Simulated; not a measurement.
# Sr vacancy in SrAl₂S₄: how the atoms around it move

A Sr vacancy in SrAl₂S₄, a crystal with space group Cccm: charge state −1, in a supercell of 55 atoms whose total spin moment was set to 1 μB. The atoms were relaxed with PBEsol.

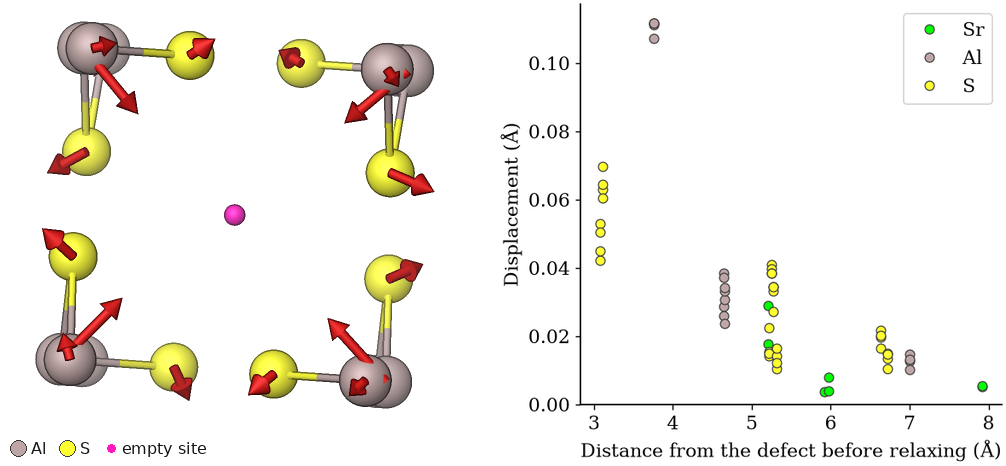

Left: the surroundings of the defect before relaxing, with arrows 13 times as long as the displacements. Right: how far each atom moves.

The nearest neighbours of the empty site are eight S. Their distance from it grows from 3.09 to 3.13 Å on average. The largest displacement is 0.11 Å; beyond 5.9 Å, half the shortest distance between a defect and its periodic image, no atom moves by more than 0.03 Å.

The run (relaxation of atoms, PBEsol, spin-polarised, Sr7Al16S32, 55 atoms, charge -1, k-mesh 1×1×1, cutoff 420 eV) took 2.7 min on 4 threads of Arm Neoverse V1, shared host.
